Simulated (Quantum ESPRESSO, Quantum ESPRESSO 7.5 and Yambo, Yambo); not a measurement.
**RbCl (Fm-3m): G0W0 on several meshes in Yambo**

Aim: the GW shift of RbCl (Fm-3m) against the k mesh.

Program: Quantum ESPRESSO 7.5 and Yambo 5.3.0. Level of theory: PBE and many-body steps on it, plane waves. Results are calculated unless marked as measured.

## (1) The starting structure

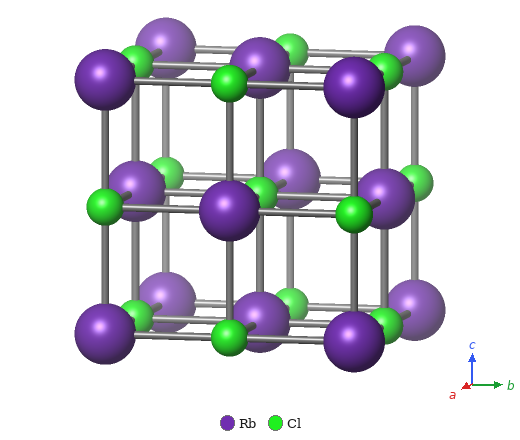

Start, viewed slightly off an axis; rubidium purple, chlorine green. This picture shows the conventional cell, with its axes. Some periodic images of atoms are drawn too.

The cell and positions come from the Crystallography Open Database and are kept as given unless a step says otherwise.

## (2) Empty states on the mesh, 4×4×4 mesh, 646 bands

This step: Quantum ESPRESSO 7.5; DFT, PBE, plane waves, norm-conserving pseudopotentials.

The sums over transitions need many empty states on a uniform mesh; this step solves for them.

File pw.in:

```
&control
  calculation = 'nscf'
  prefix = 'x'
  outdir = 'o'
  pseudo_dir = 'pseudo'
/
&system
  ibrav = 0
  nat = 2
  ntyp = 2
  ecutwfc = 50.0
  nbnd = 646
  force_symmorphic = .true.
/
&electrons
  conv_thr = 1e-9
  electron_maxstep = 80
  diago_full_acc = .true.
  diago_thr_init = 5e-6
/
ATOMIC_SPECIES
  Rb 85.468 Rb.upf
  Cl 35.45 Cl.upf
CELL_PARAMETERS angstrom
  -0.0000000000 3.2895000000 3.2895000000
  3.2895000000 -0.0000000000 3.2895000000
  3.2895000000 3.2895000000 -0.0000000000
ATOMIC_POSITIONS crystal
  Rb 0.0000000000 0.0000000000 0.0000000000
  Cl 0.5000000000 0.5000000000 0.5000000000
K_POINTS automatic
  4 4 4 0 0 0
```

Launch:

```sh
$ OMP_NUM_THREADS=1 mpirun -n 4 pw.x -nk 4 -in pw.in > pw.out
```

What it wrote:

```text
Program PWSCF v.7.5 starts

     This program is part of the open-source Quantum ESPRESSO suite
     for quantum simulation of materials; please cite
         "P. Giannozzi et al., J. Phys.:Condens. Matter 21 395502 (2009);
         "P. Giannozzi et al., J. Phys.:Condens. Matter 29 465901 (2017);
         "P. Giannozzi et al., J. Chem. Phys. 152 154105 (2020);
     in publications or presentations arising from this work. More details at

     Atomic positions and unit cell read from directory:
     o/x.save/

     Message from routine setup:
[...]
52.4359  52.7391  55.5416  55.5416  56.5941  56.5941  56.8738  56.8738
     [... 69 further rows ...]
   244.0390 244.2338 244.5187 244.5187 244.5332 244.5332 244.7507 244.7533
   244.8095 244.8935 246.1003 246.1003 247.0547 247.0547

          k = 0.3536 0.0000 0.0000 (  2858 PWs)   bands (ev):

     [... further k-points ...]

     highest occupied, lowest unoccupied level (ev):     1.0594    6.0622

     XML data file, pseudopotentials, collected wavefunctions

=------------------------------------------------------------------------------=
   JOB DONE.
=------------------------------------------------------------------------------=
```

The job ended after 85 s (4 MPI ranks of Arm Neoverse V2, shared host; peak memory 1.1 GiB).

This step gave:

- gap: 5.003 eV
- k of the valence top: 0, 0, 0
- k of the conduction bottom: 0, 0, 0
- least direct gap: 5.003 eV
- k points computed: 8
- lowest point of the top converged band, above the valence top: 243.7556 eV

On this mesh the gap is 5.003 eV.

The density comes from a self-consistent run that is not shown.

## (3) Conversion and set-up

This step: Yambo 5.3.0; conversion and set-up on PBE, plane waves, norm-conserving pseudopotentials.

The states are converted to the many-body program's format and the q mesh is built.

Launch:

```sh
$ (cd o/x.save; p2y > p2y.log; mv SAVE ../..); yambo > setup.log
```

What it wrote:

```text
 Yambo, version 5.3.0

 [02] CORE Variables Setup
 =========================

  [02.01] Unit cells
  ==================

  Cell kind             :  FCC
  Atoms in the cell     :  Rb  Cl
  number of Rb atoms    :  1
  number of Cl atoms    :  1

  List of atomic masses
  Mass of Rb    :  85.46800
  Mass of Cl    :  35.45000

  List of atomic coordinates    : [cc]
  Rb1       :  0.000000  0.000000  0.000000  order 1
  Cl1       :  6.216254  6.216254  6.216254  order 2

  Alat factors          :  6.216254  6.216254  6.216254 [a.u.]
  Direct lattice volume :  480.4147 [a.u.]
[...]
==========================================

 IBZ Q-points                                      :   8
 BZ  Q-points                                      :   64

 K/Q-points units:
 rlu = crystal or reduced units; cc = cartesian coordinates; iku = interal k-units

 Q [1]          [rlu]:  0.000000  0.000000  0.000000
 Q [2]          [rlu]: -0.83742E-17 -0.83742E-17  0.25000
 Q [3]          [rlu]:  0.16748E-16  0.16748E-16 -0.50000
[...]
Q [7]          [rlu]:  0.19834E-16 -0.50000     -0.50000
 Q [8]          [rlu]:  0.250000 -0.500000 -0.250000

  [03.01] X indexes
  =================

   [03.01.01] Sigma indexes
   ========================

 [06] Game Over & Game summary
```

## (4) 4×4×4

G0W0 replaces the xc potential by the self-energy, built once from these orbitals. Only a window of levels is corrected, while the sums run over the empty bands that the input names.

This step: G0W0 on PBE, plane waves, norm-conserving pseudopotentials.

File gw2.in:

```
HF_and_locXC
gw0
dyson
ppa
em1d
rim_cut
RandQpts= 1000000
RandGvec= 1 RL
EXXRLvcs= 50 Ry
VXCRLvcs= 200 Ry
Chimod= "HARTREE"
% BndsRnXp
 1 | 268 |
%
NGsBlkXp= 16 Ry
% LongDrXp
 1 | 1 | 1 |
%
% GbndRnge
 1 | 268 |
%
DysSolver= "n"
ExtendOut
PPAPntXp= 27.21138 eV
% QPkrange
 1 | 1 | 7 | 10 |
%
```

Launch:

```sh
$ OMP_NUM_THREADS=1 mpirun -n 4 yambo -F gw2.in -J gw2 -C gw2 > gw2.log
```

What it wrote:

```text
 Yambo, version 5.3.0

 [02] CORE Variables Setup
 =========================

  [... cell, symmetries and grids as in the set-up ...]

  [02.05] Energies & Occupations
  ==============================

  [X] === General ===
  [X] Electronic Temperature                        :  0.000000  0.000000 [eV K]
  [X] Bosonic    Temperature                        :  0.000000  0.000000 [eV K]
  [X] Finite Temperature mode                       : no
  [X] El. density                                   :  0.22475E+24 [cm-3]
  [X] Fermi Level                                   :  1.059426 [eV]

  [X] === Gaps and Widths ===
  [X] Conduction Band Min                           :  5.002746 [eV]
  [X] Valence Band Max                              :  0.000000 [eV]
  [X] Filled Bands                                  :   8
  [X] Empty Bands                                   :     9   646
  [X] Direct Gap                                    :  5.002746 [eV]
  [X] Direct Gap localized at k                     :  1
  [X] Indirect Gap                                  :  5.002746 [eV]
  [X] Indirect Gap between kpts                     :  1  1
  [X] Last valence band width                       :  0.337909 [eV]
  [X] 1st conduction band width                     :  2.744411 [eV]

 [03] Transferred momenta grid and indexing
 ==========================================

 IBZ Q-points                                      :   8
 BZ  Q-points                                      :   64

 K/Q-points units:
 rlu = crystal or reduced units; cc = cartesian coordinates; iku = interal k-units

 Q [1]          [rlu]:  0.000000  0.000000  0.000000
 Q [2]          [rlu]: -0.83742E-17 -0.83742E-17  0.25000
 Q [3]          [rlu]:  0.16748E-16  0.16748E-16 -0.50000
 Q [4]          [rlu]: -0.99171E-17  0.25000      0.25000
 Q [5]          [rlu]: -0.11035E-16  0.25000      0.50000
 Q [6]          [rlu]:  0.16157E-16  0.25000     -0.25000
 Q [7]          [rlu]:  0.19834E-16 -0.50000     -0.50000
 Q [8]          [rlu]:  0.250000 -0.500000 -0.250000

 [04] Coloumb potential Random Integration (RIM)
 ===============================================

  [04.01] RIM initialization
  ==========================

  * Diagonal components only detected *

  8 x (sBL volume)        :  0.064541 [a.u.]
  sBZ random points       :  1000000
  Points outside the sBZ  :   7968281
  RL volume               :  0.516325 [a.u.]
  Integrated volume       :  0.518381 [a.u.]

  [04.02] RIM integrals
  =====================

  Gamma point sphere radius             :  0.072760 [a.u.]
  Points outside the sphere             :   800476
  [Int_sBZ(q=0) 1/q^2]*(Vol_sBZ)^(-1/3) =:  7.776341
                                 should be <:  7.795600

  Summary of Coulomb integrals for non-metallic bands |Q|[au] RIM/Bare

  Q [1] 0.100000E-4 0.997530 * Q [2] 0.218838 1.068930
  Q [4] 0.252692 1.066842 * Q [6] 0.357360 1.029370
  Q [5] 0.419042 1.022832 * Q [3] 0.437675 1.020347
  Q [7] 0.505384 1.017473 * Q [8] 0.565036 1.014532

 [WARNING] [Xp] User bands 1-268 break level degeneracy

 [05] Dipoles
 ============

  [05.01] Setup: observables and procedures
  =========================================

 [06] Dynamic Dielectric Matrix (PPA)
 ====================================

 [WR./gw2//ndb.pp]---------------------------------------------------------------
  Brillouin Zone Q/K grids (IBZ/BZ)                :    8   64    8   64
  RL vectors                                       :   3647 [WF]
  Coulomb cutoff potential                         : none
  Electronic Temperature                           :  0.000000 [K]
  Bosonic    Temperature                           :  0.000000 [K]
  PPA    diel. fun.  energies                      : Perdew, Burke & Ernzerhof(X)+Perdew, Burke & Ernzerhof(C)
  wavefunctions                                    : Perdew, Burke & Ernzerhof(X)+Perdew, Burke & Ernzerhof(C)
  Global Gauge                                     : length
  X matrix size                                    :   537
  X band range                                     :    1  268
  X e/h energy range                               : -1.000000 -1.000000 [eV]
  X Time ordering                                  : R
  X Hxc Kernel                                     : HARTREE
  X Drude frequency                                :  0.000000  0.000000
  X poles                                          :  100.0000 [o/o]
  RL vectors in the sum                            :   3647
  [r,Vnl] included                                 : yes
  Field direction                                  :  0.577350E-5  0.577350E-5  0.577350E-5
  BZ energy Double Grid                            : no
  BZ energy DbGd points                            : 0
  BZ Q point size factor                           : -1.000000
  X Optical Averaged directions                    : none

 [07] Local Exchange-Correlation + Non-Local Fock
 ================================================

 [VXC] Plane waves :  22995
 [EXS] Plane waves :  2891

 QP @ state[ 1 ] K range:  1  1
 QP @ state[ 1 ] b range:   7  10

 [xc] Functional : Perdew, Burke & Ernzerhof(X)+Perdew, Burke & Ernzerhof(C)
 [xc] LIBXC used to calculate xc functional
  PP Number of Atomic Species                      :  2
  NLCC RL compoments                               :  22995
  PP Number of Atomic Species                      :  2
  NLCC RL compoments                               :  22995

 [xc] E_xc :  -6.714859 [Ha]
      E_xc :  -13.42972 [Ry]

  Local XC kind (lXC) : Perdew, Burke & Ernzerhof(X)+Perdew, Burke & Ernzerhof(C)
  Non-Local XC kind (nlXC) : Hartree-Fock

  Corrections @ K [1] :  [eV]
 <7|nlXC|7> = -18.52925  0.14048E-16 <7|lXC|7> = -14.02433  0.18882E-15
 <8|nlXC|8> = -18.52925  0.17876E-16 <8|lXC|8> = -14.02433 -0.37763E-15
 <9|nlXC|9> = -3.027009  0.22084E-17 <9|lXC|9> = -6.590254  0.88508E-17
 <10|nlXC|10> = -3.443930 -0.61029E-19 <10|lXC|10> = -7.734219  0.47204E-16

 [08] Dyson equation: Newton solver
 ==================================

  [08.01] G0W0 (W PPA)
  ====================

  [  GW  ] Bands range     :    1  268
  [GW/PPA] G damping       :  0.100000 [eV]

  QP @ state[ 1 ] K range:  1  1
  QP @ state[ 1 ] b range:   7  10

   Sc/G bands                                       :    1  268
   Sc/G damping                                     :  0.100000 ev
   Sc bands terminator                              : no
   Sx RL components                                 :  2891

   QP @ state[ 1 ] K range                          :  1  1
   QP @ state[ 1 ] b range                          :   7  10
   GF energies kind                                 : Perdew, Burke & Ernzerhof(X)+Perdew, Burke & Ernzerhof(C)
   GF WF`s kind                                     : Perdew, Burke & Ernzerhof(X)+Perdew, Burke & Ernzerhof(C)
   Xs energies kind                                 : Perdew, Burke & Ernzerhof(X)+Perdew, Burke & Ernzerhof(C)
   Xs WF`s kind                                     : Perdew, Burke & Ernzerhof(X)+Perdew, Burke & Ernzerhof(C)

 [11] Game Over & Game summary
```

This step gave:

* G0W0 gap on the points computed: 7.888 eV
* starting gap on the mesh: 5.003 eV
* k of the valence top: 0, 0, 0
* k of the conduction bottom: 0, 0, 0
* least direct G0W0 gap on the computed points: 7.888 eV
* Z at the valence top: 0.8060
* Z at the conduction bottom: 0.8807

The gap on the mesh goes from 5.00 eV to 7.89 eV, a correction of +2.88 eV.

## (5) Empty states on the mesh, 2×2×2 mesh, 268 bands

This step: Quantum ESPRESSO 7.5; DFT, PBE, plane waves, norm-conserving pseudopotentials.

Changes to pw.in since step 2:

```diff
@@ -11,3 +11,3 @@
   ecutwfc = 50.0
-  nbnd = 646
+  nbnd = 268
   force_symmorphic = .true.
@@ -31,2 +31,2 @@
 K_POINTS automatic
-  4 4 4 0 0 0
+  2 2 2 0 0 0
```

Launch:

```sh
$ OMP_NUM_THREADS=1 mpirun -n 4 pw.x -nk 4 -in pw.in > pw.out
```

What it wrote:

```text
[banner, memory and clock lines left out]
Program PWSCF v.7.5 starts

     Atomic positions and unit cell read from directory:
     o/x.save/

     Message from routine setup:
     using ibrav=0 with symmetry is DISCOURAGED, use correct ibrav instead

     Message from routine divide_et_impera:
     suboptimal parallelization: some nodes have no k-points

     G-vector sticks info

     bravais-lattice index     =            0
     lattice parameter (alat)  =       8.7911  a.u.
     unit-cell volume          =     480.4147 (a.u.)^3
     number of atoms/cell      =            2
[...]
131.9446 131.9446 131.9446 132.1365

          k =-0.3536-0.3536 0.3536 (  2884 PWs)   bands (ev):

[...]
[... 22 further rows ...]
[...]
132.8261 132.8261 132.9889 132.9889

          k =-0.7071 0.0000 0.0000 (  2874 PWs)   bands (ev):

[...]
52.1181  54.3847  54.9997  55.2656  55.3504  55.3504  56.9694  56.9694
     [... 22 further rows ...]
   132.7717 132.8493 132.8493 132.9552 133.4875 133.4895 134.1806 134.1806
   134.2671 134.8358 135.6382 135.6382

     highest occupied, lowest unoccupied level (ev):     1.0594    6.0622

     XML data file, pseudopotentials, collected wavefunctions
```

It took 8.3 s on 4 MPI ranks; peak memory 0.4 GiB.

This step gave:

* gap: 5.003 eV
* k of the valence top: 0, 0, 0
* k of the conduction bottom: 0, 0, 0
* least direct gap: 5.003 eV
* k points computed: 3
* lowest point of the top converged band, above the valence top: 131.0770 eV

On this mesh the gap is 5.003 eV.

[end of part 1 of 2]

[Paths, hosts, dates, memory and timing lines, banners, echoed tables and standing remarks are left out of the program output.]

[Logs are printed without paths, hosts, clocks, repeated set-up lines and the standing remarks that a program may print on its own settings, such as how far it seeks lower states.]

[Runs of the session that timed out or met a known fault of the program may be left out.]

[Hosts, paths, dates, database ids (printed as entryN), source tags and the programs' standing remarks are cut or masked in the printed files.]
